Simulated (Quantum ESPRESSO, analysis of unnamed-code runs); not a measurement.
# MgB2C2 (Pnnm):V_B, the line between charges 0/−1 (Quantum ESPRESSO)

How strongly does a change of charge (0/−1) at V_B couple to the lattice of MgB2C2 (Pnnm)? Model: a cell of 60 host atoms with 1 B taken out.

Main program and level: Quantum ESPRESSO 7.5; Quantum ESPRESSO plane-wave DFT, PBEsol, GBRV 1.5 PBEsol potentials; two charge states of a defect supercell and the line between their minima.

## (1) Set-up

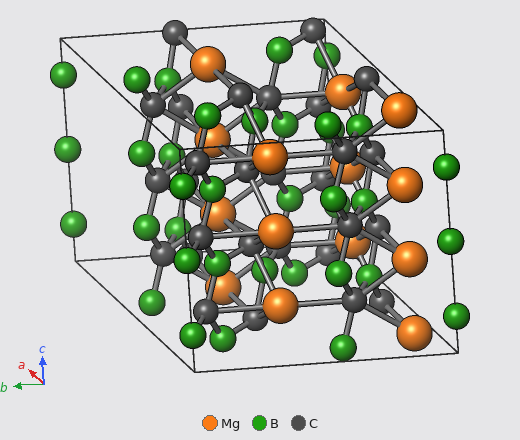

The cell as given, from a free direction (magnesium orange, boron green, carbon dark grey). Bonds to atoms that aren't drawn are left out. Some periodic images of atoms are drawn too.

The cell holds 59 atoms: 12 Mg, 23 B and 24 C. Cell: a = 8.525 Å, b = 8.525 Å, c = 8.298 Å, α = 90.0°, β = 90.0°, γ = 65.6°. It derives from MgB2C2. Nearest the centre at fractional (0.307, 0.423, 0.500): C34 at 1.54 Å, C36 at 1.59 Å, C56 at 1.60 Å, Mg21 at 2.42 Å, Mg43 at 2.43 Å, Mg24 at 2.46 Å, B51 at 2.69 Å, B30 at 2.71 Å.

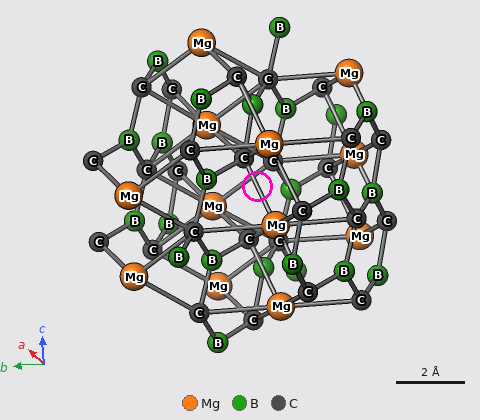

The atoms within 5 Å of the centre. A ring marks the centre wherever it is empty.

The host's cell was relaxed beforehand at this level; the supercell's shortest repeat is 8.3 Å, and it is sampled at the zone centre.

## (2) Relaxation at charge 0

Each charge is relaxed from slightly displaced atoms, without symmetry and at a held total moment; a net charge is offset by a uniform background.

File pw.in:

```
&CONTROL
  calculation = 'relax'
  prefix = 'pwscf'
  outdir = './tmp'
  pseudo_dir = './pseudo'
  tprnfor = .true.
  disk_io = 'low'
  nstep = 90
  forc_conv_thr = 0.00047
  etot_conv_thr = 0.0001
/
&SYSTEM
  ibrav = 0
  nat = 59
  ntyp = 3
  ecutwfc = 45
  ecutrho = 360
  nbnd = 151
  occupations = 'smearing'
  smearing = 'fd'
  degauss = 0.00073499
  nspin = 2
  starting_magnetization(1) = 0.05
  starting_magnetization(2) = 0.1667
  starting_magnetization(3) = 0.125
  tot_magnetization = 1
  nosym = .true.
/
&ELECTRONS
  conv_thr = 6d-08
  electron_maxstep = 100
  mixing_beta = 0.3
/
&IONS
  ion_dynamics = 'bfgs'
/
ATOMIC_SPECIES
Mg    24.3050 mg_pbesol_v1.4.uspp.F.UPF
B     10.8100 b_pbesol_v1.4.uspp.F.UPF
C     12.0110 c_pbesol_v1.2.uspp.F.UPF
CELL_PARAMETERS angstrom
   4.6182973026    7.1651875296    0.0000000000
  -4.6182973026    7.1651875296    0.0000000000
   0.0000000000    0.0000000000    8.2976536982
ATOMIC_POSITIONS angstrom
Mg    -2.3091301990    3.5870749479    1.3788302152
Mg     2.2957897737    3.5757737030    1.3680675847
Mg     0.0009021540    0.0201032287   -0.0073830978
Mg    -0.0093071235    7.1725351604    0.0053533051
B     -0.5356702678    5.2136775005    1.3825035057
B     -0.5268219336   12.3726588326    1.3760780466
B      0.5087331405    1.9182099423    1.3553162575
B      0.5337251146    9.0837288408    1.3870112484
B     -1.7695459034    8.8074243219   -0.0377513957
B      2.8383197394    8.8095007718    0.0016996348
B     -2.8693521693    5.5129804741   -0.0146777862
B      1.7597646111    5.5360602525   -0.0121130201
C     -0.9943650647    1.5961673088    1.3741882765
C     -0.9955527684    8.7497459525    1.3838990096
C      0.9755014017    5.5834281723    1.4033246344
C      0.9706700690   12.7603643388    1.3847325934
C     -1.3248934680    5.1955014738    0.0114338957
C      3.2850365569    5.1666129690    0.0086503438
C     -3.3058576223    9.1751234877   -0.0009977598
C      1.3252801256    9.1864576725   -0.0101349338
Mg    -2.3061015721    3.5756441512    4.1507358753
Mg     2.2913407334    3.5739042409    4.1458839095
Mg     0.0134814581    0.0171783301    2.7460316492
Mg    -0.0119196355    7.1748910810    2.7359982693
B     -0.5441990295   12.3913627469    4.1676820738
B      0.5475925401    1.9326448071    4.1432982107
B      0.5334985506    9.1255934790    4.1424064750
B     -1.7764523755    8.8155171220    2.7640730094
B      2.8434408694    8.7935172789    2.7657117440
B     -2.8530538512    5.5376386898    2.7756808936
B      1.7715350155    5.5301724885    2.7607865228
C     -0.9780953438    1.5828204673    4.1575775844
C     -1.0132406378    8.7532891911    4.1235037873
C      0.9633473050    5.5777189157    4.1353279350
C      0.9963380311   12.7811449479    4.1363510014
C     -1.3246305659    5.1685762847    2.7732797654
C      3.3003797994    5.1624062706    2.7764215104
C     -3.2952272759    9.1493746962    2.7646968463
C      1.3158007149    9.1490625643    2.7697821526
Mg    -2.3220179984    3.5971747654    6.9176026038
Mg     2.3104882486    3.5737283395    6.9129322678
Mg    -0.0299661944   -0.0169711121    5.5372117291
Mg    -0.0319285056    7.1778866574    5.5055776850
B     -0.5259004040    5.2149520657    6.9263962814
B     -0.5352872134   12.3697695267    6.9334486464
B      0.5588770889    1.9365659348    6.9106026711
B      0.5348534771    9.0881132532    6.9311902166
B     -1.7800405487    8.8094604298    5.5198696861
B      2.8370090363    8.7910624088    5.5506251718
B     -2.8487114464    5.5346355975    5.5319690011
B      1.7614811168    5.5152464943    5.5233656664
C     -0.9937578527    1.5772724582    6.9102125894
C     -1.0145558594    8.7359863014    6.9395222784
C      0.9838087409    5.5664746620    6.9197713101
C      1.0149863221   12.7256632339    6.9115835874
C     -1.3247522004    5.1390799334    5.5427930328
C      3.3026742316    5.1665668532    5.5204844600
C     -3.2962041280    9.1567903734    5.5296255840
C      1.2986475003    9.1466382923    5.5518021100
K_POINTS gamma
```

Started as:

```
> OMP_NUM_THREADS=1 mpirun -n 8 pw.x -in pw.in > pw.out
```

The log of the run:

```text
[shortened: banners, details of potentials and solvers, and blank lines are left out]
     gamma-point specific algorithms are used
     one sub-group per band group will be used
     scalapack distributed-memory algorithm (size of sub-group:  2*  2 procs)
     bravais-lattice index     =            0
     lattice parameter (alat)  =      16.1091  a.u.
     unit-cell volume          =    3705.8800 (a.u.)^3
     number of atoms/cell      =           59
     number of atomic types    =            3
     number of electrons       =       285.00 (up: 143.00, down: 142.00)
     number of Kohn-Sham states=          151
     kinetic-energy cutoff     =      45.0000  Ry
     charge density cutoff     =     360.0000  Ry
     scf convergence threshold =      6.0E-08
     mixing beta               =       0.3000
     number of iterations used =            8  plain     mixing
     energy convergence thresh.=      1.0E-04
     force convergence thresh. =      4.7E-04
     Exchange-correlation= SLA  PW   PSX  PSC
                           (   1   4  10   8   0   0   0)
     nstep                     =           90
     crystal axes: (cart. coord. in units of alat)
               a(1) = (   0.541762   0.840532   0.000000 )
               a(2) = (  -0.541762   0.840532   0.000000 )
               a(3) = (   0.000000   0.000000   0.973379 )
     PseudoPot. # 1 for Mg read from file:
     mg_pbesol_v1.4.uspp.F.UPF
     Pseudo is Ultrasoft, Zval = 10.0
[...]
PseudoPot. # 2 for B  read from file:
     b_pbesol_v1.4.uspp.F.UPF
     Pseudo is Ultrasoft + core correction, Zval =  3.0
     PseudoPot. # 3 for C  read from file:
     c_pbesol_v1.2.uspp.F.UPF
     Pseudo is Ultrasoft + core correction, Zval =  4.0
     atomic species   valence    mass     pseudopotential
     Mg               10.00    24.30500     Mg( 1.00)
     B                 3.00    10.81000     B ( 1.00)
     C                 4.00    12.01100     C ( 1.00)
     Starting magnetic structure
     atomic species   magnetization
     Mg              0.050
     B               0.167
     C               0.125
     No symmetry found
     site n.     atom                  positions (alat units)
         1        Mg     tau(   1) = (  -0.2708788   0.4207916   0.1617475  )
         2        Mg     tau(   2) = (   0.2693139   0.4194659   0.1604849  )
         3        Mg     tau(   3) = (   0.0001058   0.0023583  -0.0008661  )
         4        Mg     tau(   4) = (  -0.0010918   0.8413939   0.0006280  )
[...]
number of k points=     1  Fermi-Dirac smearing, width (Ry)=  0.0007
                       cart. coord. in units 2pi/alat
        k(    1) = (   0.0000000   0.0000000   0.0000000), wk =   1.0000000
     Dense  grid:   213744 G-vectors     FFT dimensions: ( 100, 100,  96)
     Smooth grid:    75542 G-vectors     FFT dimensions: (  72,  72,  72)
     Generating pointlists ...
     new r_m :   0.1110 (alat units)  1.7881 (a.u.) for type    1
     new r_m :   0.0737 (alat units)  1.1869 (a.u.) for type    2
     new r_m :   0.0737 (alat units)  1.1869 (a.u.) for type    3
     starting charge     281.3898, renormalised to     285.0000
     Self-consistent Calculation
     iteration #  1     ecut=    45.00 Ry     beta= 0.30
     total energy              =   -1922.88371898 Ry
     estimated scf accuracy    <       9.51917221 Ry
     total magnetization       =     1.00 Bohr mag/cell
     absolute magnetization    =     1.95 Bohr mag/cell
     iteration #  2     ecut=    45.00 Ry     beta= 0.30
     total energy              =   -1922.89535775 Ry
     estimated scf accuracy    <       1.94237476 Ry
     total magnetization       =     1.00 Bohr mag/cell
[...]
[... 166 further cycles ...]
     iteration #  7     ecut=    45.00 Ry     beta= 0.30
     total energy              =   -1923.37606952 Ry
     estimated scf accuracy    <          1.1E-09 Ry
     total magnetization       =     1.00 Bohr mag/cell
     absolute magnetization    =     1.16 Bohr mag/cell
     iteration #  8     ecut=    45.00 Ry     beta= 0.30
     Magnetic moment per site  (integrated on atomic sphere of radius R)
     atom   1 (R=0.107)  charge=  8.2753  magn=  0.0008
     atom   2 (R=0.107)  charge=  8.2666  magn=  0.0003
     atom   3 (R=0.107)  charge=  8.2721  magn=  0.0004
     atom   4 (R=0.107)  charge=  8.2650  magn=  0.0010
[...]
End of self-consistent calculation
 ------ SPIN UP ------------
          k = 0.0000 0.0000 0.0000 (  9424 PWs)   bands (ev):
   -67.1070 -67.1063 -67.1029 -67.1025 -67.0833 -67.0799 -67.0692 -67.0143
   -67.0095 -67.0085 -66.8274 -66.8214 -34.1167 -34.1151 -34.1018 -34.0992
   -34.0849 -34.0844 -34.0802 -34.0793 -34.0773 -34.0744 -34.0720 -34.0718
   -34.0692 -34.0644 -34.0592 -34.0506 -34.0498 -34.0425 -34.0412 -34.0380
[...]
------ SPIN DOWN ----------
          k = 0.0000 0.0000 0.0000 (  9424 PWs)   bands (ev):
   -67.1071 -67.1062 -67.1030 -67.1024 -67.0826 -67.0797 -67.0700 -67.0139
   -67.0092 -67.0079 -66.8264 -66.8205 -34.1169 -34.1148 -34.1019 -34.0994
   -34.0850 -34.0844 -34.0802 -34.0793 -34.0774 -34.0742 -34.0719 -34.0713
   -34.0690 -34.0638 -34.0592 -34.0494 -34.0492 -34.0425 -34.0423 -34.0385
[...]
the spin up/dw Fermi energies are     8.4171    7.8072 ev
!    total energy              =   -1923.37606952 Ry
     estimated scf accuracy    <          2.1E-10 Ry
     smearing contrib. (-TS)   =      -0.00000000 Ry
     internal energy E=F+TS    =   -1923.37606952 Ry
     The total energy is F=E-TS. E is the sum of the following terms:
     one-electron contribution =   -1196.01876445 Ry
     hartree contribution      =     680.34733417 Ry
     xc contribution           =    -355.30803438 Ry
     ewald contribution        =   -1052.39660487 Ry
     total magnetization       =     1.00 Bohr mag/cell
     absolute magnetization    =     1.16 Bohr mag/cell
     convergence has been achieved in   8 iterations
     Forces acting on atoms (cartesian axes, Ry/au):
     atom    1 type  1   force =     0.00004077   -0.00009456   -0.00007425
     atom    2 type  1   force =     0.00011540    0.00025789    0.00025143
     atom    3 type  1   force =    -0.00006683    0.00032665    0.00002672
     atom    4 type  1   force =    -0.00032959   -0.00006471    0.00011621
[...]
Total force =     0.002421     Total SCF correction =     0.000041
     Energy error            =      1.2E-05 Ry
     Gradient error          =      5.7E-04 Ry/Bohr
     number of scf cycles    =  19
     number of bfgs steps    =  18
     energy             old  =   -1923.3760573686 Ry
     energy             new  =   -1923.3760695217 Ry
     CASE: energy            _new < energy            _old
     new trust radius        =       0.0048759304 bohr
     new conv_thr            =       0.0000000006 Ry
ATOMIC_POSITIONS (angstrom)
Mg              -2.3918278736        3.5563498565        1.3759747660
Mg               2.3173738300        3.5705201686        1.3864071718
Mg              -0.0096270747        0.0175016981       -0.0015906055
Mg               0.0140736232        7.1628548867       -0.0018949612
[...]
Generating pointlists ...
     Self-consistent Calculation
     iteration #  1     ecut=    45.00 Ry     beta= 0.30
     total energy              =   -1923.37607841 Ry
     estimated scf accuracy    <       0.00000448 Ry
     total magnetization       =     1.00 Bohr mag/cell
     absolute magnetization    =     1.16 Bohr mag/cell
     iteration #  2     ecut=    45.00 Ry     beta= 0.30
     total energy              =   -1923.37607840 Ry
     estimated scf accuracy    <       0.00000115 Ry
     total magnetization       =     1.00 Bohr mag/cell
[...]
iteration #  7     ecut=    45.00 Ry     beta= 0.30
     total energy              =   -1923.37607855 Ry
     estimated scf accuracy    <          8.1E-10 Ry
     total magnetization       =     1.00 Bohr mag/cell
     absolute magnetization    =     1.16 Bohr mag/cell
     iteration #  8     ecut=    45.00 Ry     beta= 0.30
     Magnetic moment per site  (integrated on atomic sphere of radius R)
     atom   1 (R=0.107)  charge=  8.2753  magn=  0.0008
     atom   2 (R=0.107)  charge=  8.2666  magn=  0.0003
     atom   3 (R=0.107)  charge=  8.2721  magn=  0.0004
     atom   4 (R=0.107)  charge=  8.2650  magn=  0.0010
[...]
End of self-consistent calculation
 ------ SPIN UP ------------
          k = 0.0000 0.0000 0.0000 (  9424 PWs)   bands (ev):
   -67.1067 -67.1065 -67.1029 -67.1025 -67.0837 -67.0797 -67.0690 -67.0142
   -67.0096 -67.0082 -66.8282 -66.8222 -34.1162 -34.1154 -34.1015 -34.0994
   -34.0853 -34.0840 -34.0805 -34.0789 -34.0769 -34.0747 -34.0724 -34.0713
   -34.0696 -34.0648 -34.0590 -34.0510 -34.0495 -34.0422 -34.0410 -34.0381
[...]
------ SPIN DOWN ----------
          k = 0.0000 0.0000 0.0000 (  9424 PWs)   bands (ev):
   -67.1066 -67.1066 -67.1028 -67.1026 -67.0830 -67.0794 -67.0699 -67.0138
   -67.0092 -67.0076 -66.8272 -66.8213 -34.1164 -34.1151 -34.1016 -34.0996
   -34.0853 -34.0840 -34.0806 -34.0789 -34.0770 -34.0745 -34.0717 -34.0714
   -34.0694 -34.0642 -34.0590 -34.0498 -34.0489 -34.0422 -34.0421 -34.0386
[...]
the spin up/dw Fermi energies are     8.4167    7.8068 ev
!    total energy              =   -1923.37607856 Ry
     estimated scf accuracy    <          1.3E-10 Ry
     smearing contrib. (-TS)   =      -0.00000000 Ry
     internal energy E=F+TS    =   -1923.37607856 Ry
     The total energy is F=E-TS. E is the sum of the following terms:
     one-electron contribution =   -1196.02616270 Ry
     hartree contribution      =     680.35082642 Ry
     xc contribution           =    -355.30898907 Ry
     ewald contribution        =   -1052.39175320 Ry
     total magnetization       =     1.00 Bohr mag/cell
     absolute magnetization    =     1.16 Bohr mag/cell
     convergence has been achieved in   8 iterations
     Forces acting on atoms (cartesian axes, Ry/au):
     atom    1 type  1   force =     0.00011979   -0.00001167   -0.00011574
     atom    2 type  1   force =     0.00007433    0.00007882    0.00016074
     atom    3 type  1   force =    -0.00007065    0.00019631    0.00000545
     atom    4 type  1   force =    -0.00026064   -0.00011338   -0.00000122
[...]
Total force =     0.002103     Total SCF correction =     0.000030
     Energy error            =      9.0E-06 Ry
     Gradient error          =      4.6E-04 Ry/Bohr
     bfgs converged in  20 scf cycles and  19 bfgs steps
     (criteria: energy <  1.0E-04 Ry, force <  4.7E-04 Ry/Bohr)
     End of BFGS Geometry Optimization
     Final energy             =   -1923.3760785551 Ry
Begin final coordinates
ATOMIC_POSITIONS (angstrom)
Mg              -2.3918278736        3.5563498565        1.3759747660
Mg               2.3173738300        3.5705201686        1.3864071718
Mg              -0.0096270747        0.0175016981       -0.0015906055
Mg               0.0140736232        7.1628548867       -0.0018949612
[...]
End final coordinates
   JOB DONE.
```

Wall time 5.3 min (8 MPI ranks of Arm Neoverse V2, shared host); peak memory 1.8 GiB; 42 min of CPU time.

Relaxation path:

| step | energy less that of the first step (eV) |
| --- | --- |
| 0 | 0.0000 |
| 1 | -0.7382 |
| 2 | -0.9395 |
| 3 | -1.0840 |
| 4 | -1.1460 |
| 5 | -1.1991 |
| 6 | -1.2275 |
| 7 | -1.2467 |
| 8 | -1.2566 |
| 9 | -1.2642 |
| 10 | -1.2694 |
| 11 | -1.2730 |
| 12 | -1.2752 |
| 13 | -1.2766 |
| 14 | -1.2775 |
| 15 | -1.2782 |
| 16 | -1.2785 |
| 17 | -1.2788 |
| 18 | -1.2789 |
| 19 | -1.2791 |

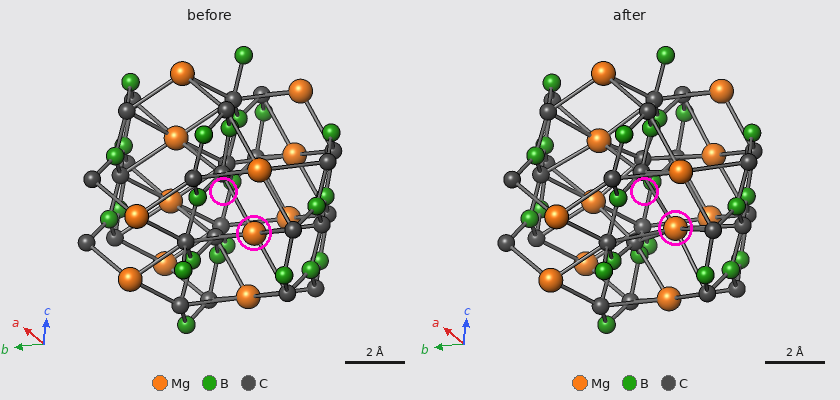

Before and after: the atoms that start within 5 Å of the centre. Mg21, which moves most, is ringed if it is among them. A ring with no atom in it marks the empty centre.

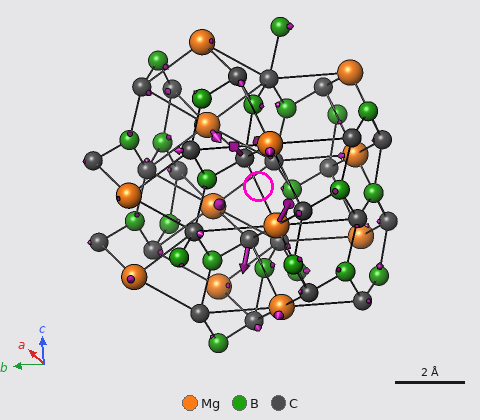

Displacements in the relaxation near the centre, exaggerated; the longest in the cell stands for 0.29 Å. A ring marks the centre wherever it is empty.

The atoms that moved most (Å):

| atom | dx | dy | dz | length |
| --- | --- | --- | --- | --- |
| Mg21 | 0.277 | 0.072 | -0.003 | 0.287 |
| C34 | 0.173 | 0.225 | 0.012 | 0.284 |
| C36 | -0.089 | -0.001 | -0.158 | 0.181 |
| C56 | -0.089 | 0.027 | 0.137 | 0.166 |
| Mg24 | -0.083 | -0.101 | 0.081 | 0.154 |
| Mg43 | -0.066 | -0.106 | -0.029 | 0.128 |
| Mg1 | -0.083 | -0.031 | -0.003 | 0.088 |
| Mg40 | -0.071 | -0.041 | 0.001 | 0.082 |

Levels next to the filling edge at the end (bands from 1, the run's own zero):

| spin | band | energy (eV) | filled by count |
| --- | --- | --- | --- |
| up | 139 | 6.818 | yes |
| up | 140 | 6.954 | yes |
| up | 141 | 7.261 | yes |
| up | 142 | 7.346 | yes |
| up | 143 | 8.137 | yes |
| up | 144 | 8.765 | no |
| up | 145 | 9.329 | no |
| up | 146 | 9.473 | no |
| up | 147 | 9.875 | no |
| up | 148 | 10.288 | no |
| down | 138 | 6.752 | yes |
| down | 139 | 6.838 | yes |
| down | 140 | 7.009 | yes |
| down | 141 | 7.359 | yes |
| down | 142 | 7.453 | yes |
| down | 143 | 8.479 | no |
| down | 144 | 8.865 | no |
| down | 145 | 9.351 | no |
| down | 146 | 9.501 | no |
| down | 147 | 9.961 | no |

First to last step the energy falls by 1.279 eV; the largest move, 0.29 Å, is that of Mg21 and 1 other atom alike.

(Part 1 of 2 ends here.)

[Logs are printed without paths, hosts, clocks, repeated set-up lines and the standing remarks that a program may print on its own settings, such as how far it seeks lower states.]

[Hosts, paths, dates, database ids (printed as entryN), source tags and the programs' standing remarks are cut or masked in the printed files.]
